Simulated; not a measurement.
**Single-point calculation, with input and output: ZnPb2N2**

ZnPb2N2 (P-3m1, 5 atoms in the cell), computed with DFT PBE+D3(BJ), scalar-relativistic, plane waves, PAW, no spin polarisation.

The structure derives from a Materials Project entry. Figures and captions count atoms from 1; the log counts them from 0 in places.

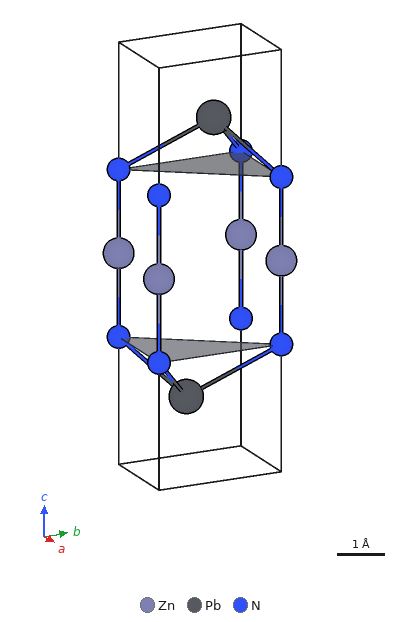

The structure (polyhedral view of the cell of the calculation, seen slightly off an axis; polyhedra are completed across the faces of the cell).

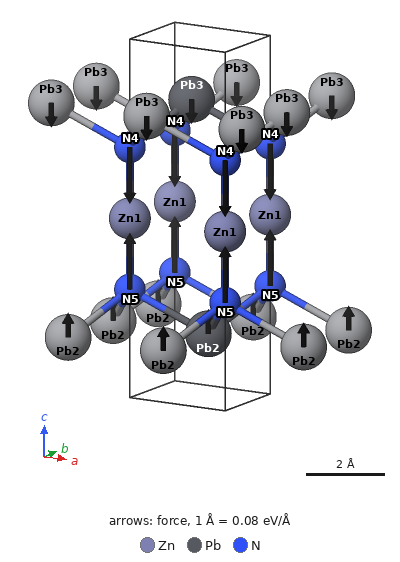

Forces on the atoms as black arrows (ball-and-stick view of the cell of the calculation, seen slightly off an axis; neighbours outside the cell are drawn fainter; atoms are numbered from 1 in the order of the input). The largest act on N4, N5 (0.12 eV/Å); Pb2, Pb3 (0.05 eV/Å). The geometry is not a stationary point of this energy.

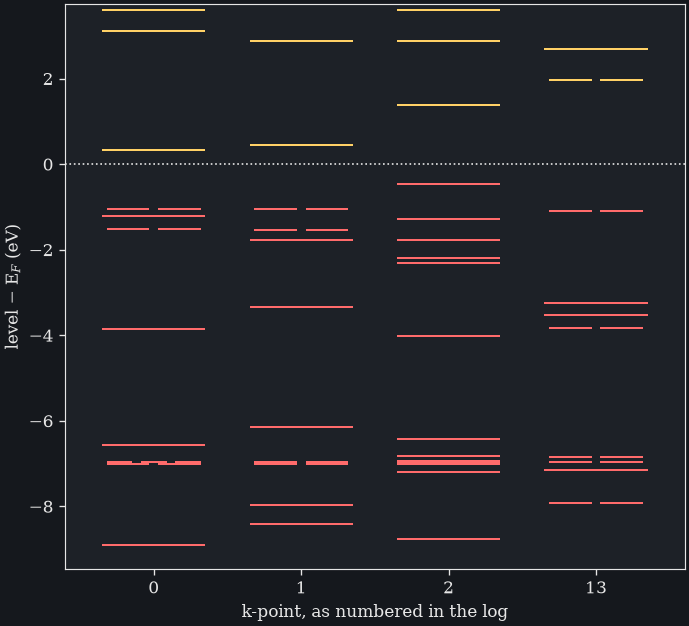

Kohn–Sham levels near the Fermi level (dotted) at the few k-points that the log prints; levels within 0.02 eV of each other stand side by side. Among these points the highest filled and lowest empty levels are 0.79 eV apart; the gap on the full mesh, 0.68 eV, has an edge at a point that isn't printed.

The input that produced these results follows, with the program's output.

### The input
```yaml
crystal:
  lattice:
    - [3.6736464919, 0.0, 0.0]
    - [-1.836823246, 3.1814711865, 0.0]
    - [0.0, 0.0, 9.2671568129]
  atoms:
    - { symbol: Zn, position: [0.0, 0.0, 0.5] }
    - { symbol: Pb, position: [0.66666667, 0.33333333, 0.186933] }
    - { symbol: Pb, position: [0.33333333, 0.66666667, 0.813067] }
    - { symbol: "N", position: [0.0, 0.0, 0.698319] }
    - { symbol: "N", position: [0.0, 0.0, 0.301681] }
basis:
  ecutwfc: 420
kpoints:
  mp_grid: { grid: [6, 6, 2] }
hamiltonian:
  xc: pbe
  dispersion: d3bj
scf:
  occupations: { method: gaussian, width: 0.1 }
output:
  forces: true
  stress: true
  eigenvalues: true
```

Launch command:
```bash
dft run input.yaml --threads 1 --pin off --max-ram 1228MiB --backend cpu --events-out ev --progress --plain --runs-dir out
```

### What the program printed
```
Engine: dft, aarch64-unknown-linux-gnu
Pseudopotentials: kind: paw
Pseudopotential: Zn, paw, valence charge 12, recommended cutoff 420 eV (normal), Zn.paw
Pseudopotential: Pb, paw, valence charge 14, recommended cutoff 420 eV (normal), Pb.paw
Pseudopotential: N, paw, valence charge 5, recommended cutoff 420 eV (normal), N.paw
Functional definition: PBE
  parameter kappa = 0.804
  parameter beta = 0.06672455060314922
  exchange = pbe_x(kappa = kappa, mu = beta*pi^2/3)
  correlation = pbe_c(beta = beta)
Crystal: 5 atoms, lattice volume = 108.311 Å³
Basis set: ecut = 420 eV, 2107 PW (Γ), exchange–correlation on 50×50×128 points (8 copies of the dense FFT grid, shifted against one another)
Bands: 30, of which v1, the nominal top of the filled ones, is band 25 counted from 1 (24 counted from 0)
Symmetry: 12 space group operations
Space group: P-3m1 (ITA 164), of the structure as read, at distance tolerance 4.8e-5 Å
k-points: 14 of 72
Non-local potential: Zn, projectors of the file, l = 0: 2, l = 1: 2, l = 2: 3, l = 3: 1
Non-local potential: Pb, projectors of the file, l = 0: 2, l = 1: 2, l = 2: 2, l = 3: 2
Non-local potential: N, projectors of the file, l = 0: 2, l = 1: 2, l = 2: 1
PAW form: soft (Blöchl's): semilocal exchange-correlation on the pseudo side does not see the compensation charge
PAW one-centre angular grid: Zn, 590 points (default); XC on 64 Gauss nodes
PAW one-centre angular grid: Pb, 590 points (default); XC on 64 Gauss nodes
PAW one-centre angular grid: N, 110 points (default); XC on 64 Gauss nodes
Initial density: superposition of atomic densities (neutral atoms: chi_scale 0, normalization atom), corrected by the library's trained network
Initial wavefunctions: pseudopotential atomic-orbital guess
Functional: x = pbe(κ = 0.804, μ = 0.2195149727645171), c = pbe(β = 0.06672455060314922)
SCF iter   1: F=—  HF=-27899.279408 eV  |F-HF|=—  |Δ(HF+E_count)|=         —  Δρ=1.98e-3  dr2=7.75e-3  ethr=1.77e-3  ⟨swp⟩=6.4  Hψ=1953  notcnv=0
preconditioner: auto → Resta (q_TF=auto, 2.399 Å⁻¹)  ε∞=4.5  [insulator: Δε(μ)=0.691 eV  Ē_g=13.444 eV  σ=0.100 eV  W_gap=1.00  n_scr=36 (ndim 8)  ℏωp=25.2 eV  f_vac=0.018  D(μ)=0.00/eV (n_scr^D=0)  ε∞_Penn≈4.5]
SCF iter   2: F=—  HF=-27899.279869 eV  |F-HF|=—  |Δ(HF+E_count)|=   4.62e-4  Δρ=1.17e-3  dr2=1.22e-3  ethr=1.55e-5  ⟨swp⟩=2.0  Hψ=730  notcnv=0
SCF iter   3: F=—  HF=-27899.280169 eV  |F-HF|=—  |Δ(HF+E_count)|=   2.99e-4  Δρ=6.56e-4  dr2=5.38e-4  ethr=2.45e-6  ⟨swp⟩=2.0  Hψ=590  notcnv=0
SCF iter   4: F=—  HF=-27899.280247 eV  |F-HF|=—  |Δ(HF+E_count)|=   7.83e-5  Δρ=2.11e-4  dr2=6.46e-5  ethr=1.08e-6  ⟨swp⟩=2.0  Hψ=578  notcnv=0
SCF iter   5: F=—  HF=-27899.280268 eV  |F-HF|=—  |Δ(HF+E_count)|=   2.15e-5  Δρ=1.02e-4  dr2=1.22e-5  ethr=1.29e-7  ⟨swp⟩=2.0  Hψ=604  notcnv=0
SCF iter   6: F=—  HF=-27899.280271 eV  |F-HF|=—  |Δ(HF+E_count)|=   2.89e-6  Δρ=5.49e-5  dr2=3.14e-6  ethr=2.45e-8  ⟨swp⟩=2.0  Hψ=592  notcnv=0
SCF iter   7: F=—  HF=-27899.280273 eV  |F-HF|=—  |Δ(HF+E_count)|=   1.73e-6  Δρ=1.42e-5  dr2=2.32e-7  ethr=6.27e-9  ⟨swp⟩=2.1  Hψ=510  notcnv=0
SCF iter   8: F=-27899.280273 eV  HF=-27899.280273 eV  |F-HF|=1.50e-8  |Δ(HF+E_count)|=   2.40e-7  Δρ=3.29e-6  dr2=1.31e-8  ethr=2.00e-10  ⟨swp⟩=9.1  Hψ=1999  notcnv=0
SCF 1 converged in 8 iterations: F = -27899.280273 eV  dr2 = 1.31e-8
  greatest PAW one-centre occupation: 0.986 electrons in one spin orbital (limit 2), on the Zn atom at site 0 (counted from 0), in its partial waves of l = 2
SCF converged after 8 iterations
Free energy (F): -27899.280273 eV
Harris-Foulkes:  -27899.280273 eV  (|F-HF|=1.50e-8)
Internal energy: -27899.280273 eV  (E = F + TS)
E sigma→0 (E₀):  -27899.280273 eV
Entropy (-TS):   -0.000000 eV (-0.000 meV/atom)
Fermi energy:    7.838797 eV
--- Per-component energies (eV) ---
  E_band       = -123.426610
  E_kinetic    = 962.382412
  E_local      = -4831.723670  (includes V_loc(G=0)·N_el)
  E_nonlocal   = 1402.550750
  E_hartree    = 1953.811354
  E_xc         = -696.461101
  E_vxc        = -466.221601  (∫ρ·V_xc dr)
  E_paw        = -22889.689054  (= ΣΔE_a)
  E_vpaw       = -1098.037337  (= ΣTr[D̂ρ^β])
  E_aug_tail   = -0.000089  (compensation charges beyond the density's cutoff)
  E_ewald      = -3798.920788
  E_disp       = -1.230089  (pairwise vdW)
  E_smearing   = -0.000000  (= −TS)
  E_closure    = -0.000000  (closes the sum)
  Σ components = -27899.280273   (vs F -27899.280273, Δ=0.00e0)
--- Forces (eV/Å), atoms counted from 1 ---
  atom   1  Zn     0.00000000    -0.00000000     0.00000000
  atom   2  Pb     0.00000000     0.00000000     0.05144169
  atom   3  Pb    -0.00000000    -0.00000000    -0.05144169
  atom   4  N     -0.00000000     0.00000000    -0.11754938
  atom   5  N      0.00000000    -0.00000000     0.11754938
  max |Σ_I F_I| component: 2.78e-17 eV/Å
--- Stress (GPa, compression-positive) ---
       -1.948336       0.000000      -0.000000
        0.000000      -1.948336       0.000000
       -0.000000      -0.000000      -2.725153
  P = ⅓ Tr σ = -2.2073 GPa (-22.073 kbar)
--- Band table (eV; the first three rows and the last of 14) ---
  k-point 0: bands = ["-8.7696", "-8.7637", "-8.7306", "-8.7306", "-8.7271", "-8.7271", "-8.5860", "-8.5860", "-8.5749", "-8.5749", "-7.0259", "-6.5967", "-1.0678", "0.8360", "0.8360", "0.8799", "0.8799", "0.8832", "1.2745", "3.9884", "6.3120", "6.3120", "6.6378", "6.7879", "6.7879", "8.1660", "10.9569", "11.4432", "13.9710", "13.9710"]
  k-point 1: bands = ["-8.7672", "-8.7665", "-8.7304", "-8.7304", "-8.7273", "-8.7273", "-8.5859", "-8.5859", "-8.5751", "-8.5751", "-6.9834", "-6.6514", "-0.5805", "-0.1233", "0.8361", "0.8361", "0.8799", "0.8799", "1.6862", "4.4974", "6.0685", "6.3049", "6.3049", "6.7960", "6.7960", "8.2970", "10.7257", "11.9126", "13.9355", "13.9355"]
  k-point 2: bands = ["-8.8593", "-8.8447", "-8.6896", "-8.6891", "-8.6825", "-8.6808", "-8.6230", "-8.6079", "-8.5920", "-8.5772", "-6.7299", "-6.2956", "-0.9342", "0.6409", "0.8275", "0.8694", "0.9050", "1.0174", "1.4037", "3.8148", "5.5216", "5.6385", "6.0591", "6.5563", "7.3747", "9.2172", "10.7130", "11.4445", "12.1868", "13.2667"]
  k-point 13: bands = ["-9.0419", "-9.0249", "-8.6724", "-8.6724", "-8.6276", "-8.6052", "-8.6052", "-8.6035", "-8.5699", "-8.5699", "-5.5255", "-5.0056", "-0.0895", "-0.0895", "0.6997", "0.8856", "0.8856", "0.9863", "0.9863", "4.0032", "4.0032", "4.3098", "4.5836", "6.7502", "6.7502", "9.7976", "9.7976", "10.5332", "11.5803", "11.6337"]
```

### Summary

```tsv
quantity	value
outcome	converged
space group (tolerance 0.01 Å)	P-3m1 (164)
electrons treated	50
free energy	−27899.2803 eV
Fermi energy	7.839 eV
gap on the k-point mesh	0.68 eV
pressure	−2.21 GPa
largest force (length of the vector)	0.118 eV/Å
hardware	1 thread of an Arm (aarch64) CPU, shared host
wall time	5 s
peak memory	0.36 GiB
```

### Remarks

Spin–orbit coupling is left out, which matters for Pb.
